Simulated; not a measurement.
## Single-point calculation, with input and output: SnO2 (charge −0.25)

The run: single-point calculation of SnO2 (I4/m, 12 atoms in the cell, total charge −0.25). Method and program: DFT PBE, scalar-relativistic, plane waves, PAW, no spin polarisation.

The structure derives from a Materials Project entry. Figures and captions count atoms from 1; the log counts them from 0 in places.

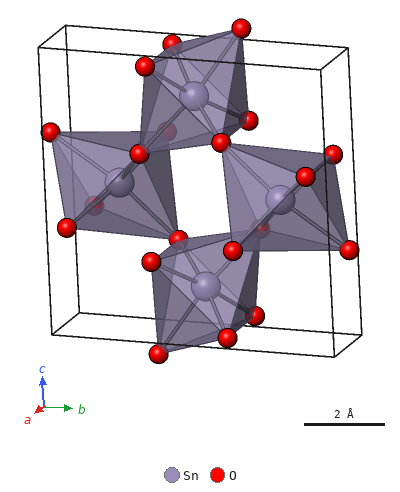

Fig. 1: The input geometry (polyhedral view of the cell of the calculation, seen slightly off an axis; polyhedra are completed across the faces of the cell).

Key numbers

```json
{"quantity": "outcome", "value": "converged"}
{"quantity": "space group (tolerance 0.01 Å)", "value": "I4/m (87)"}
{"quantity": "electrons treated", "value": "104.250"}
{"quantity": "free energy", "value": "−28633.3169 eV"}
{"quantity": "Fermi energy", "value": "7.946 eV"}
{"quantity": "gap on the k-point mesh", "value": "none (metallic)"}
{"quantity": "pressure", "value": "0.93 GPa"}
{"quantity": "largest force (length of the vector)", "value": "0.190 eV/Å"}
{"quantity": "hardware", "value": "2 threads of AMD EPYC (Zen 5), 128 GiB of memory available, shared host"}
{"quantity": "wall time", "value": "53 s (CPU time 1.7 min)"}
{"quantity": "peak memory", "value": "1.1 GiB"}
```

Input
```yaml
crystal:
  lattice:
    - [0.0, 0.0, 3.232466]
    - [-5.37331, 5.37331, 1.616233]
    - [-5.37331, -5.37331, 1.616233]
  atoms:
    - { symbol: Sn, position: [0.1689325, 0.182144, 0.479991] }
    - { symbol: Sn, position: [0.3510765, 0.479991, 0.817856] }
    - { symbol: Sn, position: [0.6489235, 0.520009, 0.182144] }
    - { symbol: Sn, position: [0.8310675, 0.817856, 0.520009] }
    - { symbol: O, position: [0.4570395, 0.704005, 0.381916] }
    - { symbol: O, position: [0.1610445, 0.381916, 0.295995] }
    - { symbol: O, position: [0.8389555, 0.618084, 0.704005] }
    - { symbol: O, position: [0.5429605, 0.295995, 0.618084] }
    - { symbol: O, position: [0.7943985, 0.050673, 0.36053] }
    - { symbol: O, position: [0.8450715, 0.36053, 0.949327] }
    - { symbol: O, position: [0.2056015, 0.949327, 0.63947] }
    - { symbol: O, position: [0.1549285, 0.63947, 0.050673] }
total_charge: -0.25
basis:
  ecutwfc: 500
  fft_grid_basis: typed
kpoints:
  mp_grid: { grid: [8, 8, 8] }
hamiltonian:
  xc: pbe
  pseudopotentials: { kind: paw }
scf:
  occupations: { method: gaussian, width: 0.05 }
output:
  forces: true
  stress: true
  eigenvalues: true
  bader: true
  write_density: true
  volumetric_format: npy
```

Command:
```bash
dft run input.yaml --threads 2 --pin off --max-ram 4096MiB --backend cpu --events-out ev --progress --plain --runs-dir out
```

Log
```
Engine: dft, x86_64-unknown-linux-gnu
Pseudopotentials: kind: paw
Pseudopotential: Sn, paw, valence charge 14, recommended cutoff 420 eV (normal), Sn.paw
Pseudopotential: O, paw, valence charge 6, recommended cutoff 420 eV (normal), O.paw
Functional definition: PBE
  parameter kappa = 0.804
  parameter beta = 0.06672455060314922
  exchange = pbe_x(kappa = kappa, mu = beta*pi^2/3)
  correlation = pbe_c(beta = beta)
Crystal: 12 atoms, lattice volume = 186.658 Å³
Basis set: ecut = 500 eV, 4693 PW (Γ), exchange–correlation on 48×120×120 points (8 copies of the dense FFT grid, shifted against one another)
Bands: 65, of which v1, the nominal top of the filled ones, is band 52 counted from 1 (51 counted from 0)
Symmetry: 8 space group operations
Space group: I4/m (ITA 87), of the structure as read, at distance tolerance 5.7e-5 Å
k-points: 78 of 512
Non-local potential: Sn, projectors of the file, l = 0: 2, l = 1: 2, l = 2: 2, l = 3: 2
Non-local potential: O, projectors of the file, l = 0: 2, l = 1: 2, l = 2: 1
PAW form: soft (Blöchl's): semilocal exchange-correlation on the pseudo side does not see the compensation charge
PAW one-centre angular grid: Sn, 590 points (default); XC on 64 Gauss nodes
PAW one-centre angular grid: O, 110 points (default); XC on 64 Gauss nodes
Initial density: superposition of atomic densities (neutral atoms scaled as one to the charged cell's electrons: chi_scale 0, normalization atom), corrected by the library's trained network
Initial wavefunctions: pseudopotential atomic-orbital guess
Functional: x = pbe(κ = 0.804, μ = 0.2195149727645171), c = pbe(β = 0.06672455060314922)
SCF iter   1: F=—  HF=-28633.335142 eV  |F-HF|=—  |Δ(HF+E_count)|=         —  Δρ=6.31e-3  dr2=5.92e-2  ethr=1.77e-3  ⟨swp⟩=6.2  Hψ=20749  notcnv=0  defer=164
preconditioner: auto → Resta (q_TF=auto, 2.476 Å⁻¹)  ε∞=3.1  [insulator: Δε(μ)=0.061 eV  Ē_g=19.045 eV  σ=0.050 eV  W_gap=0.61  n_scr=48 (ndim 8)  ℏωp=27.8 eV  f_vac=0.215  D(μ)=0.35/eV (n_scr^D=0)  ε∞_Penn≈3.1  vacuum switching on, ρ_ref=2.6e-2 e/Å³]
SCF iter   2: F=—  HF=-28633.320729 eV  |F-HF|=—  |Δ(HF+E_count)|=   1.44e-2  Δρ=2.49e-3  dr2=1.04e-2  ethr=5.68e-5  ⟨swp⟩=2.7  Hψ=9949  notcnv=0  defer=590
SCF iter   3: F=—  HF=-28633.317593 eV  |F-HF|=—  |Δ(HF+E_count)|=   3.14e-3  Δρ=9.31e-4  dr2=2.04e-3  ethr=1.00e-5  ⟨swp⟩=2.0  Hψ=8373  notcnv=0  defer=278
automatic band count: iteration 3 solves 61 bands in place of 65: the levels show a gap, and the empty bands left out lie too high to hold charge; the band table lists the bands solved (type scf.n_extra_bands for more)
SCF iter   4: F=—  HF=-28633.316895 eV  |F-HF|=—  |Δ(HF+E_count)|=   6.98e-4  Δρ=3.16e-4  dr2=2.01e-4  ethr=1.96e-6  ⟨swp⟩=2.0  Hψ=6400  notcnv=0  defer=278
SCF iter   5: F=—  HF=-28633.316891 eV  |F-HF|=—  |Δ(HF+E_count)|=   3.73e-6  Δρ=2.20e-4  dr2=7.80e-5  ethr=1.93e-7  ⟨swp⟩=2.8  Hψ=9921  notcnv=0  defer=278
SCF iter   6: F=—  HF=-28633.316912 eV  |F-HF|=—  |Δ(HF+E_count)|=   2.05e-5  Δρ=5.24e-5  dr2=3.95e-6  ethr=7.48e-8  ⟨swp⟩=2.0  Hψ=6254  notcnv=0  defer=278
SCF iter   7: F=—  HF=-28633.316914 eV  |F-HF|=—  |Δ(HF+E_count)|=   2.67e-6  Δρ=9.11e-6  dr2=1.26e-7  ethr=3.79e-9  ⟨swp⟩=2.0  Hψ=6996  notcnv=0  defer=278
SCF iter   8: F=-28633.316914 eV  HF=-28633.316914 eV  |F-HF|=5.78e-10  |Δ(HF+E_count)|=   1.50e-8  Δρ=3.07e-6  dr2=1.56e-8  ethr=9.59e-11  ⟨swp⟩=13.1  Hψ=23005  notcnv=0
SCF 1 converged in 8 iterations: F = -28633.316914 eV  dr2 = 1.56e-8
  greatest PAW one-centre occupation: 0.996 electrons in one spin orbital (limit 2), on the Sn atom at site 2 (counted from 0), in its partial waves of l = 2
```

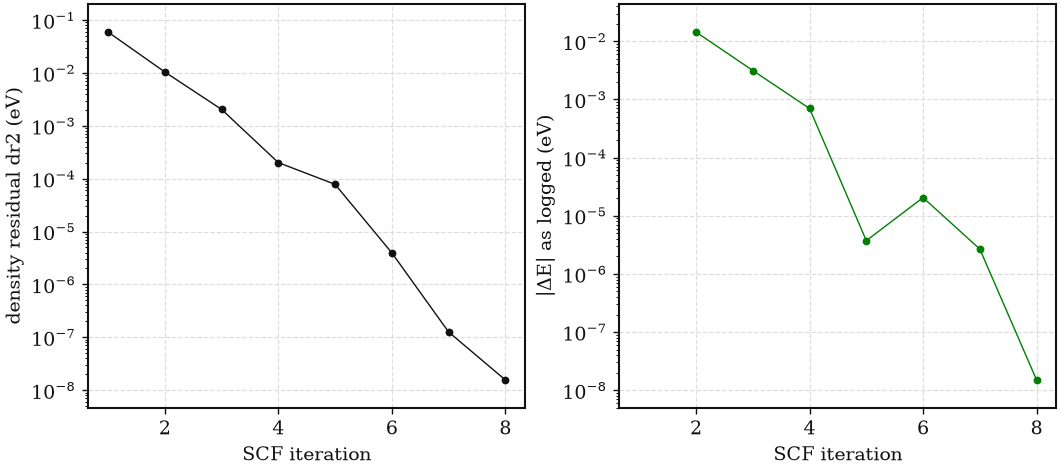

Fig. 2: Convergence of the self-consistent field: density residual dr2 and size of the energy change against the SCF iteration. The residual falls at every step.

```
SCF converged after 8 iterations
Free energy (F): -28633.316914 eV
Harris-Foulkes:  -28633.316914 eV  (|F-HF|=5.78e-10)
Internal energy: -28633.316468 eV  (E = F + TS)
E sigma→0 (E₀):  -28633.316691 eV
Entropy (-TS):   -0.000447 eV (-0.037 meV/atom)
Fermi energy:    7.945532 eV
--- Per-component energies (eV) ---
  E_band       = -630.800544
  E_kinetic    = 2155.892263
  E_local      = -10266.069322  (includes V_loc(G=0)·N_el)
  E_nonlocal   = 267.484306
  E_hartree    = 5055.287737
  E_xc         = -2110.457654
  E_vxc        = -1127.895320  (∫ρ·V_xc dr)
  E_paw        = -17851.507700  (= ΣΔE_a)
  E_vpaw       = -1770.793391  (= ΣTr[D̂ρ^β])
  E_aug_tail   = 0.008271  (compensation charges beyond the density's cutoff)
  E_ewald      = -5883.954369
  E_smearing   = -0.000447  (= −TS)
  E_closure    = -0.000000  (closes the sum)
  E_deformation_potential = -3.422336  (in the stress; not in F)
  Σ components = -28633.316914   (vs F -28633.316914, Δ=0.00e0)
--- Forces (eV/Å), atoms counted from 1 ---
  atom   1  Sn    -0.16225329     0.02007228     0.00000000
  atom   2  Sn     0.02007228     0.16225329     0.00000000
  atom   3  Sn    -0.02007228    -0.16225329     0.00000000
  atom   4  Sn     0.16225329    -0.02007228    -0.00000000
  atom   5  O     -0.08423272    -0.03180236     0.00000000
  atom   6  O     -0.03180236     0.08423272     0.00000000
  atom   7  O      0.03180236    -0.08423272     0.00000000
  atom   8  O      0.08423272     0.03180236     0.00000000
  atom   9  O     -0.09624713    -0.16397562    -0.00000000
  atom  10  O     -0.16397562     0.09624713     0.00000000
  atom  11  O      0.09624713     0.16397562    -0.00000000
  atom  12  O      0.16397562    -0.09624713     0.00000000
  max |Σ_I F_I| component: 4.16e-17 eV/Å
--- Stress (GPa, compression-positive) ---
        0.953226       0.000000       0.000000
       -0.000000       0.953226       0.000000
        0.000000       0.000000       0.877104
  P = ⅓ Tr σ = 0.9279 GPa (9.279 kbar)
--- Band table (eV; the first three rows and the last of 78) ---
  k-point 0: bands = ["-15.2747", "-15.2747", "-15.1057", "-14.7181", "-14.6174", "-14.5787", "-14.5687", "-14.5687", "-14.5666", "-14.5666", "-14.5280", "-14.5140", "-14.4717", "-14.4539", "-14.4012", "-14.4012", "-14.3962", "-14.3962", "-14.3411", "-14.3284", "-12.9422", "-12.1753", "-11.7673", "-11.7673", "-11.4540", "-10.5765", "-10.1474", "-10.1474", "-1.0870", "-0.6815", "-0.6815", "1.0242", "1.7369", "2.4341", "2.4341", "2.6487", "2.6583", "2.6752", "2.6752", "3.3528", "3.7058", "3.9106", "4.0774", "4.3310", "4.3310", "4.4604", "4.5232", "4.5232", "4.6112", "4.9360", "4.9360", "5.0507", "6.9078", "9.8446", "9.8446", "10.2148", "11.8341", "11.8341", "12.2561", "12.4377", "14.1429"]
  k-point 1: bands = ["-15.2870", "-15.2751", "-15.0823", "-14.7251", "-14.6172", "-14.5868", "-14.5683", "-14.5667", "-14.5666", "-14.5639", "-14.5274", "-14.5145", "-14.4723", "-14.4576", "-14.4013", "-14.4010", "-14.3962", "-14.3958", "-14.3405", "-14.3289", "-12.9266", "-12.2207", "-11.7580", "-11.7393", "-11.4349", "-10.6456", "-10.1413", "-10.1055", "-1.2361", "-0.6976", "-0.4859", "1.0426", "1.7222", "2.3783", "2.4341", "2.4932", "2.7041", "2.7393", "2.7595", "3.3909", "3.6749", "3.8998", "4.0670", "4.3260", "4.3308", "4.4567", "4.4731", "4.5324", "4.6083", "4.9016", "4.9333", "5.0687", "7.0267", "9.6595", "9.8729", "10.3313", "11.8204", "11.8442", "12.2681", "12.4253", "14.1255"]
  k-point 2: bands = ["-15.3095", "-15.2760", "-15.0281", "-14.7482", "-14.6168", "-14.5990", "-14.5672", "-14.5669", "-14.5666", "-14.5597", "-14.5259", "-14.5160", "-14.4738", "-14.4655", "-14.4016", "-14.4005", "-14.3961", "-14.3949", "-14.3391", "-14.3302", "-12.8820", "-12.3256", "-11.7437", "-11.6625", "-11.3920", "-10.7937", "-10.1260", "-10.0328", "-1.4333", "-0.7352", "-0.1621", "1.0861", "1.6847", "2.2612", "2.2983", "2.4340", "2.7597", "2.8535", "2.8919", "3.4497", "3.5891", "3.8651", "4.0620", "4.2998", "4.3176", "4.3303", "4.5015", "4.5574", "4.5994", "4.8332", "4.9307", "5.0918", "7.3291", "9.3157", "9.9410", "10.4807", "11.7932", "11.8828", "12.2668", "12.4016", "14.0956"]
  k-point 77: bands = ["-15.3666", "-15.2993", "-15.2993", "-15.1952", "-14.8136", "-14.6710", "-14.6710", "-14.5450", "-14.5247", "-14.5088", "-14.5019", "-14.5019", "-14.3941", "-14.3886", "-14.3886", "-14.3751", "-14.3475", "-14.3475", "-14.3459", "-14.3434", "-11.6327", "-11.5239", "-11.5239", "-11.3254", "-10.0783", "-9.9872", "-9.9872", "-9.8894", "-1.5753", "-1.3405", "-1.2033", "-1.2033", "0.9125", "0.9125", "1.0313", "1.3300", "1.5099", "1.5782", "1.5782", "2.2659", "3.6005", "3.8184", "3.8184", "4.2283", "4.3637", "4.3637", "4.3759", "4.3899", "4.4713", "4.7960", "4.7960", "5.0017", "10.4376", "10.6691", "10.9692", "10.9692", "12.9656", "13.2555", "13.2555", "14.7719", "15.2967"]
--- Bader charges: 12 sites ---
  site symbol  charge [e]  shift [e]
     0     Sn      2.3741     0.0119
     1     Sn      2.3741     0.0119
     2     Sn      2.3741     0.0119
     3     Sn      2.3741     0.0119
     4      O     -1.2403     0.0061
     5      O     -1.2403     0.0061
     6      O     -1.2403     0.0061
     7      O     -1.2403     0.0061
     8      O     -1.1963     0.0057
     9      O     -1.1963     0.0057
    10      O     -1.1963     0.0057
    11      O     -1.1963     0.0057
  estimated error of the sums over rays = 2.7e-4 e
```

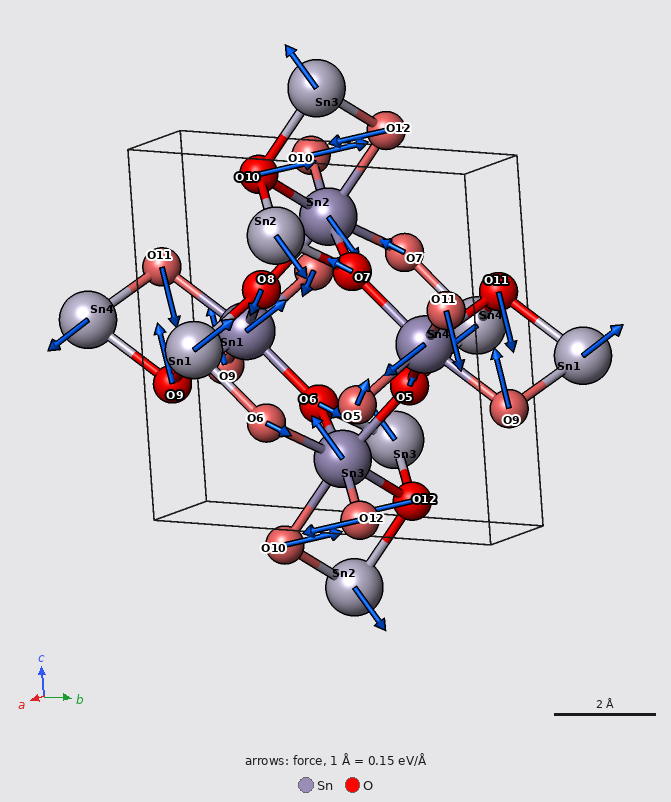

Fig. 3: Forces on the atoms as blue arrows (ball-and-stick view of the cell of the calculation, seen slightly off an axis; neighbours outside the cell are drawn fainter; atoms are numbered from 1 in the order of the input). The largest act on O9, O10, O11, O12 (0.19 eV/Å); all 4 Sn atoms (0.16 eV/Å); O5, O6, O7, O8 (0.09 eV/Å). The geometry is not a stationary point of this energy.

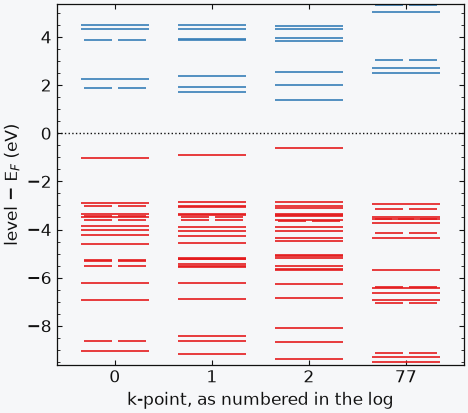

Fig. 4: Kohn–Sham levels near the Fermi level (dotted) at the few k-points that the log prints; levels within 0.02 eV of each other stand side by side. The system is metallic on the full mesh.
